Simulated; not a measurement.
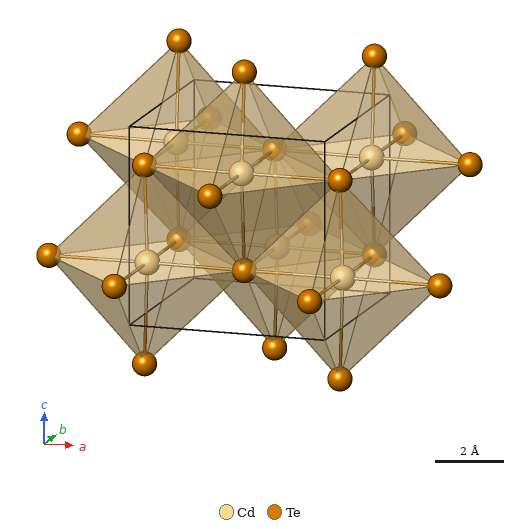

Fig. 1: The structure (polyhedral view of the cell 2 times as large as that of the calculation, set on its symmetry axes, seen slightly off an axis; polyhedra are completed across the faces of the cell).

# Run report: CdTe, single-point calculation

The run: single-point calculation of CdTe (4 atoms in the cell). Method and program: DFT PBE, scalar-relativistic, plane waves, PAW, no spin polarisation.

The structure derives from a Materials Project entry.

## Input
```yaml
crystal:
  lattice:
    - [3.065291, -3.094609, 0.0]
    - [3.065291, 3.094609, 0.0]
    - [0.0, 0.0, 6.090652]
  atoms:
    - { symbol: Cd, position: [0.27703, 0.72297, 0.75] }
    - { symbol: Cd, position: [0.72297, 0.27703, 0.25] }
    - { symbol: Te, position: [0.766137, 0.233863, 0.75] }
    - { symbol: Te, position: [0.233863, 0.766137, 0.25] }
basis:
  ecutwfc: 420
kpoints:
  mp_grid: { grid: [4, 4, 4] }
hamiltonian:
  xc: pbe
scf:
  occupations: { method: gaussian, width: 0.1 }
output:
  forces: true
  stress: true
  eigenvalues: true
```

Run as:
```bash
dft run input.yaml --threads 4 --pin off --max-ram 9216MiB --backend cpu --events-out ev --progress --plain --runs-dir out
```

## The program's output
```
Engine: dft, x86_64-unknown-linux-gnu
Pseudopotentials: kind: paw
Pseudopotential: Cd, paw, valence charge 20, recommended cutoff 420 eV (normal), Cd.paw
Pseudopotential: Te, paw, valence charge 16, recommended cutoff 420 eV (normal), Te.paw
Functional definition: PBE
  parameter kappa = 0.804
  parameter beta = 0.06672455060314922
  exchange = pbe_x(kappa = kappa, mu = beta*pi^2/3)
  correlation = pbe_c(beta = beta)
Crystal: 4 atoms, lattice volume = 115.550 Å³
Basis set: ecut = 420 eV, 2273 PW (Γ), exchange–correlation on 60×60×90 points (8 copies of the dense FFT grid, shifted against one another)
Bands: 44, of which v1, the nominal top of the filled ones, is band 36 counted from 1 (35 counted from 0)
Symmetry: 8 space group operations
Space group: Cmcm (ITA 63), of the structure as read, at distance tolerance 4.9e-5 Å
k-points: 21 of 64
Non-local potential: Cd, projectors of the file, l = 0: 3, l = 1: 2, l = 2: 2, l = 3: 1
Non-local potential: Te, projectors of the file, l = 0: 2, l = 1: 2, l = 2: 2, l = 3: 2
PAW form: soft (Blöchl's): semilocal exchange-correlation on the pseudo side does not see the compensation charge
PAW one-centre angular grid: Cd, 590 points (default); XC on 64 Gauss nodes
PAW one-centre angular grid: Te, 590 points (default); XC on 64 Gauss nodes
Initial density: superposition of atomic densities (neutral atoms: chi_scale 0, normalization atom), corrected by the library's trained network
Initial wavefunctions: pseudopotential atomic-orbital guess
Functional: x = pbe(κ = 0.804, μ = 0.2195149727645171), c = pbe(β = 0.06672455060314922)
SCF iter   1: F=—  HF=-30469.903949 eV  |F-HF|=—  |Δ(HF+E_count)|=         —  Δρ=7.19e-4  dr2=5.53e-4  ethr=1.77e-3  ⟨swp⟩=7.4  Hψ=3640  notcnv=0  defer=9
preconditioner: auto → LDOS  [metal: Δε(μ)=0.064 eV  Ē_g=11.302 eV  σ=0.100 eV  W_gap=0.34  n_scr=36 (ndim 8)  ℏωp=20.7 eV  f_vac=0.029  D(μ)=2.46/eV (n_scr^D=14)  β→1.0]
SCF iter   2: F=—  HF=-30469.904628 eV  |F-HF|=—  |Δ(HF+E_count)|=   6.79e-4  Δρ=1.92e-4  dr2=5.51e-5  ethr=7.68e-7  ⟨swp⟩=3.3  Hψ=2196  notcnv=0  defer=15
SCF iter   3: F=—  HF=-30469.904594 eV  |F-HF|=—  |Δ(HF+E_count)|=   3.47e-5  Δρ=8.30e-5  dr2=7.88e-6  ethr=7.66e-8  ⟨swp⟩=2.0  Hψ=1252  notcnv=0  defer=15
SCF iter   4: F=—  HF=-30469.904594 eV  |F-HF|=—  |Δ(HF+E_count)|=   1.09e-7  Δρ=3.61e-5  dr2=1.75e-6  ethr=1.09e-8  ⟨swp⟩=2.0  Hψ=1588  notcnv=0  defer=15
iter 5 did not close the SCF: its close was put off for the readings that it lacked (scf_convergence_deferred on its scf_iter line)
SCF iter   5: F=-30469.904593 eV  HF=-30469.904593 eV  |F-HF|=1.43e-8  |Δ(HF+E_count)|=   4.13e-7  Δρ=6.49e-6  dr2=3.45e-8  ethr=2.42e-9  ⟨swp⟩=2.0  Hψ=1378  notcnv=0  defer=15
SCF iter   6: F=-30469.904593 eV  HF=-30469.904593 eV  |F-HF|=4.51e-10  |Δ(HF+E_count)|=   2.66e-8  Δρ=2.32e-6  dr2=4.75e-9  ethr=4.79e-11  ⟨swp⟩=7.5  Hψ=4379  notcnv=0
SCF 1 converged in 6 iterations: F = -30469.904593 eV  dr2 = 4.75e-9
  greatest PAW one-centre occupation: 1.000 electrons in one spin orbital (limit 2), on the Cd atom at site 1 (counted from 0), in its partial waves of l = 0
SCF converged after 6 iterations
Free energy (F): -30469.904593 eV
Harris-Foulkes:  -30469.904593 eV  (|F-HF|=4.51e-10)
Internal energy: -30469.892270 eV  (E = F + TS)
E sigma→0 (E₀):  -30469.898431 eV
Entropy (-TS):   -0.012323 eV (-3.081 meV/atom)
Fermi energy:    9.792724 eV
--- Per-component energies (eV) ---
  E_band       = -1419.467757
  E_kinetic    = 1369.602734
  E_local      = -9254.441623  (includes V_loc(G=0)·N_el)
  E_nonlocal   = -552.950953
  E_hartree    = 4755.620509
  E_xc         = -601.036892
  E_vxc        = -650.217496  (∫ρ·V_xc dr)
  E_paw        = -17492.552912  (= ΣΔE_a)
  E_vpaw       = -1842.698019  (= ΣTr[D̂ρ^β])
  E_aug_tail   = -0.000346  (compensation charges beyond the density's cutoff)
  E_ewald      = -8694.132785
  E_smearing   = -0.012323  (= −TS)
  E_closure    = 0.000000  (closes the sum)
  Σ components = -30469.904593   (vs F -30469.904593, Δ=0.00e0)
--- Forces (eV/Å), atoms counted from 1 ---
  atom   1  Cd     0.00000000     0.03487971     0.00000000
  atom   2  Cd     0.00000000    -0.03487971    -0.00000000
  atom   3  Te     0.00000000     0.04365389     0.00000000
  atom   4  Te     0.00000000    -0.04365389    -0.00000000
  max |Σ_I F_I| component: 0.00e0 eV/Å
--- Stress (GPa, compression-positive) ---
        0.066673       0.000000      -0.000000
        0.000000       0.168568       0.000000
       -0.000000       0.000000      -0.632409
  P = ⅓ Tr σ = -0.1324 GPa (-1.324 kbar)
--- Band table (eV; the first three rows and the last of 21) ---
  k-point 0: bands = ["-92.5062", "-92.5062", "-53.5706", "-53.5705", "-53.5697", "-53.5694", "-53.5691", "-53.5690", "-26.3119", "-26.3115", "-26.3064", "-26.3046", "-26.3007", "-26.2992", "-26.2988", "-26.2985", "-26.2969", "-26.2964", "-1.6564", "-0.8449", "1.5152", "1.5296", "1.5456", "1.5662", "1.5726", "1.5739", "1.5830", "1.6839", "1.6872", "2.3293", "5.8499", "7.7822", "7.8204", "8.5298", "9.3562", "9.3961", "9.4633", "10.0875", "14.1021", "16.7810", "16.9306", "16.9708", "17.3911", "17.5306"]
  k-point 1: bands = ["-92.5062", "-92.5062", "-53.5706", "-53.5705", "-53.5697", "-53.5695", "-53.5691", "-53.5690", "-26.3117", "-26.3115", "-26.3061", "-26.3048", "-26.3004", "-26.2992", "-26.2990", "-26.2986", "-26.2968", "-26.2965", "-1.4983", "-0.8977", "1.4901", "1.5208", "1.5449", "1.5631", "1.5646", "1.5876", "1.5928", "1.6651", "1.6699", "1.9347", "6.2500", "7.9904", "8.0111", "8.0647", "9.0981", "9.1268", "9.4004", "11.8738", "14.3024", "15.3020", "15.9337", "16.5231", "16.7479", "17.9263"]
  k-point 2: bands = ["-92.5062", "-92.5062", "-53.5705", "-53.5705", "-53.5696", "-53.5696", "-53.5691", "-53.5691", "-26.3115", "-26.3115", "-26.3055", "-26.3055", "-26.2998", "-26.2998", "-26.2988", "-26.2988", "-26.2966", "-26.2966", "-1.1445", "-1.1445", "1.5229", "1.5229", "1.5393", "1.5393", "1.5557", "1.5557", "1.6245", "1.6245", "1.6276", "1.6276", "6.9721", "6.9721", "8.5195", "8.5195", "8.5738", "8.5738", "11.4355", "11.4355", "14.9119", "14.9119", "15.4260", "15.4260", "17.1643", "17.1643"]
  k-point 20: bands = ["-92.5062", "-92.5062", "-53.5706", "-53.5706", "-53.5696", "-53.5696", "-53.5692", "-53.5692", "-26.3109", "-26.3109", "-26.3057", "-26.3057", "-26.3000", "-26.3000", "-26.2993", "-26.2993", "-26.2947", "-26.2947", "-0.7227", "-0.7227", "1.4655", "1.4655", "1.5819", "1.5819", "1.5863", "1.5863", "1.6861", "1.6861", "2.1669", "2.1669", "6.4705", "6.4705", "6.7131", "6.7131", "6.7324", "6.7324", "12.1854", "12.1854", "14.6113", "14.6113", "16.5369", "16.5369", "16.5392", "16.5393"]
```

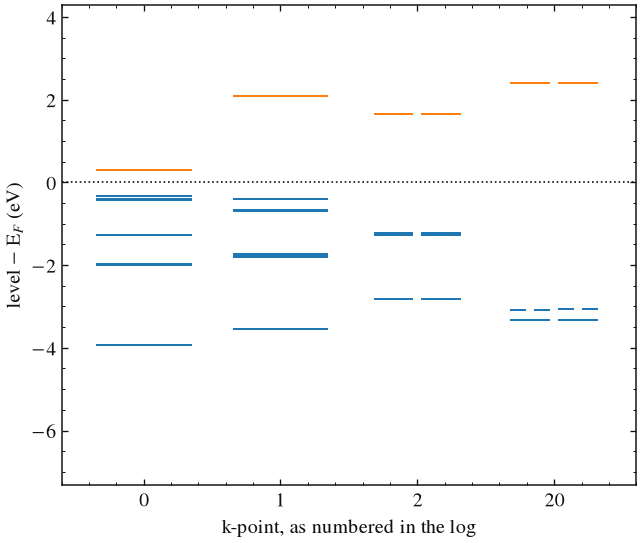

Fig. 2: Kohn–Sham levels near the Fermi level (dotted) at the few k-points that the log prints; levels within 0.02 eV of each other stand side by side. The system is metallic on the full mesh.

## Key numbers

- outcome: converged
- space group (tolerance 0.01 Å): Cmcm (63)
- electrons treated: 72
- free energy: −30469.9046 eV
- Fermi energy: 9.793 eV
- gap on the k-point mesh: none (metallic)
- pressure: −0.13 GPa
- largest force (length of the vector): 0.044 eV/Å
- hardware: 4 threads of AMD EPYC (Zen 5), 16 GiB of memory available, shared host
- wall time: 0.57 s (CPU time 1.8 s)
- peak memory: 0.5 GiB
